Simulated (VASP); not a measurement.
# Band structure of AgCl, by element

AgCl, cubic, space group Fm3̄m (No. 225), with a = 5.545 Å. Computed with r²SCAN and spin–orbit coupling in VASP (a plane-wave cutoff of 350 eV and 6 × 6 × 6 k-points). The size of the dots shows how much of each state lies on each element, as shares of the weight projected on atoms.

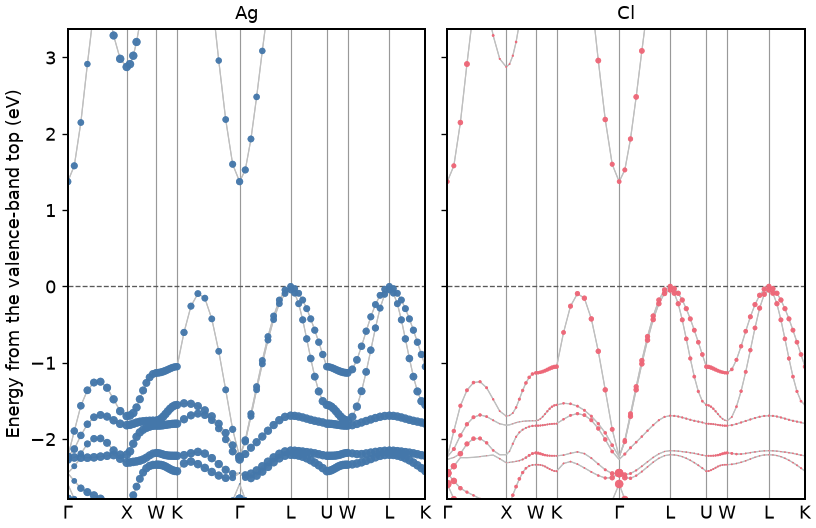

At the valence-band top, at L, 63 % of the weight lies on Ag and 37 % on Cl. At the conduction-band bottom, at Γ, 71 % of the weight lies on Ag and 29 % on Cl. On the lines shown, the highest filled state is at L, the lowest empty one at Γ. The gap between them is 1.37 eV and indirect; the smallest vertical gap is 3.47 eV, between Γ and K (about 11 % of the way from Γ).

Run time: 80 s on 4 MPI ranks of Intel Xeon Platinum 8375C at 2.90GHz (Ice Lake), shared host (VASP, SCF and bands, r2SCAN, spin-orbit, AgCl, 2 atoms, k-mesh 6×6×6, cutoff 350 eV).
